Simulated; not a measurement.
**Ru in [Kr] 4d7 5s1: an all-electron calculation**

Wanted: eigenvalues, radial structure and energy terms of neutral ruthenium.

Program: a radial shooting solver on a logarithmic mesh, Libxc functionals. Level of theory: scalar-relativistic Kohn-Sham, PBEsol, spin-polarised, spherical densities, finite nucleus; open shells are filled with parallel spins first. These are calculated values, not measurements, unless marked.

**The experiment to reproduce.**

NIST reports: ionisation energy of Ru 7.3605 eV.

How close the calculation comes is told below.

### 1 The atom as given

| Quantity | Value |
| --- | --- |
| element | ruthenium (Z = 44) |
| charge | 0 |
| electrons | 44 |
| configuration | [Kr] 4d7 5s1 |
| nuclear rms radius | 4.4809 fm |

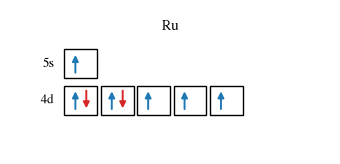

Outer shells as boxes.

In the logs a row gives level, spin channel, occupation and eigenvalue; Etot, Ekin, Encl (electron-nucleus), Eh (Hartree) and Exc are energies, all in hartree; err is the last residual, it the number of iterations.

### 2 The calculation

Input:

```text
Z 44
configuration [Kr] 4d7 5s1 5p0 6s0 4f0 5d0
relativity scalar-relativistic
functional pbe_sol,pbe_sol
spin polarised
nucleus finite rms 4.4809 fm
c 137.035999084
```

Standard output:

```text
1s      1   1.0000        -805.66840465
2s      1   1.0000        -115.84498571
2p      1   3.0000        -103.77358829
3s      1   1.0000         -20.38494415
3p      1   3.0000         -16.41931478
3d      1   5.0000         -10.03368329
4s      1   1.0000          -2.82622246
4p      1   3.0000          -1.72841567
4d      1   5.0000          -0.21877834
5s      1   1.0000          -0.17672594
5p      1   0.0000          -0.04253204
6s      1   0.0000          -0.00174379
4f      1   0.0000           0.00026610
5d      1   0.0000           0.00017834
1s      2   1.0000        -805.66780742
2s      2   1.0000        -115.83086044
2p      2   3.0000        -103.76273936
3s      2   1.0000         -20.37637399
3p      2   3.0000         -16.40974448
3d      2   5.0000         -10.01985510
4s      2   1.0000          -2.76052120
4p      2   3.0000          -1.65794441
4d      2   2.0000          -0.14167810
5s      2   0.0000          -0.11745944
5p      2   0.0000          -0.00775945
6s      2   0.0000           0.00003608
4f      2   0.0000           0.00026714
5d      2   0.0000           0.00017960
Etot -4528.430819251656
Ekin 4682.298526346522
Encl -10926.773292184167
Eh 1847.1534467314239
Exc -131.10950014543465
err 5.242670234236043e-09
it 14
```

### 3 Radial structure

Sizes of the orbitals, from the radial functions (bohr):

```csv
level,occupation,energy (eV),<r>,outermost maximum (interpolated),90 % within,nodes
1s up,1,-21923,0.03345,0.0217,0.0600,0
1s down,1,-21923,0.03345,0.0217,0.0600,0
2s up,1,-3152.3,0.1457,0.123,0.225,1
2s down,1,-3151.9,0.1457,0.123,0.225,1
2p up,3,-2823.8,0.1270,0.0983,0.207,0
2p down,3,-2823.5,0.1270,0.0983,0.207,0
3s up,1,-554.70,0.4030,0.362,0.595,2
3s down,1,-554.47,0.4030,0.362,0.594,2
3p up,3,-446.79,0.4033,0.355,0.608,1
3p down,3,-446.53,0.4032,0.355,0.608,1
3d up,5,-273.03,0.3843,0.301,0.612,0
3d down,5,-272.65,0.3842,0.301,0.611,0
4s up,1,-76.905,1.020,0.915,1.49,3
4s down,1,-75.118,1.017,0.913,1.48,3
4p up,3,-47.033,1.130,0.983,1.68,2
4p down,3,-45.115,1.126,0.981,1.67,2
4d up,5,-5.953,1.693,1.22,2.78,1
5s up,1,-4.809,3.270,2.69,4.93,4
4d down,2,-3.855,1.721,1.21,2.86,1
5s down,0,-3.196,3.508,2.78,5.39,4
5p up,0,-1.157,4.906,3.68,7.78,3
```

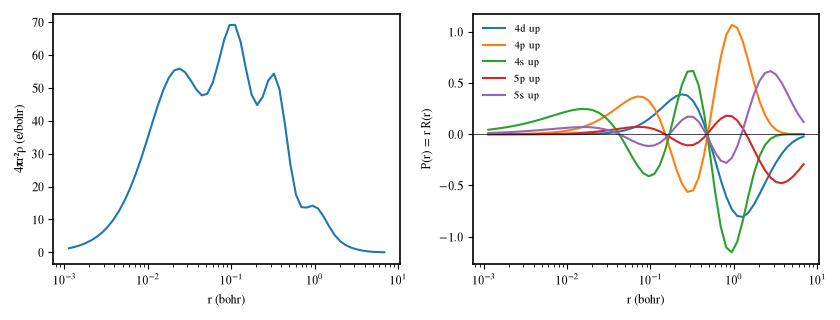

Left: shells in the radial density. Right: radial functions of the outer levels.

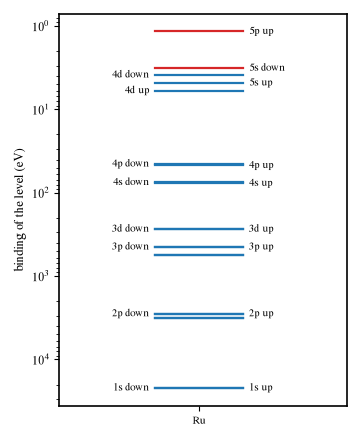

Level scheme on a logarithmic scale; filled levels blue, empty ones red.

Radial Coulomb (F) and exchange (G) integrals, eV:

```csv
integral,shells,value
F0,"5s, 5s",7.527
F0,"5s, 4d",9.164
G2,"5s, 4d",1.867
F0,"5s, 4p",9.633
G1,"5s, 4p",0.546
F0,"5s, 4s",9.712
G0,"5s, 4s",0.347
F0,"5s, 5p",5.933
G1,"5s, 5p",3.411
F0,"4d, 4d",14.773
```

X-ray form factor f at sin θ/λ (1/Å): 0.05: 43.08, 0.15: 37.93, 0.25: 32.32, 0.4: 25.79, 0.6: 20.41, 1: 13.95, 1.5: 8.51.

### 4 Summary of results

| quantity | value |
| --- | --- |
| total energy | -4528.43082 hartree |
| exchange-correlation share of it | 2.90 % |
| −T/E | 1.0340 |
| highest occupied level | 4d down, -3.855 eV |
| most extended occupied level | 5s up, <r> = 3.27 bohr |
| radius at density 0.001 e/bohr³ | 4.46 bohr |
| maxima of the radial density | 4 |
| ionisation energy, NIST | 7.361 (exp.) eV |

What this shows: 5 principal shells are occupied and 4 maxima appear in the radial density; where shells overlap, one shows as a shoulder or not at all. Relativity lifts −T/E to 1.034. Minus the highest eigenvalue, 3.855 eV, is 52 % of the tabulated ionisation energy (7.361 eV); the potential of a semilocal functional falls off too fast, so its top eigenvalue is too shallow. Open shells are spherical and high-spin; term and fine-structure splittings are not resolved.

Time and hardware: the run behind this took 0.24 s on one thread (processor not recorded).
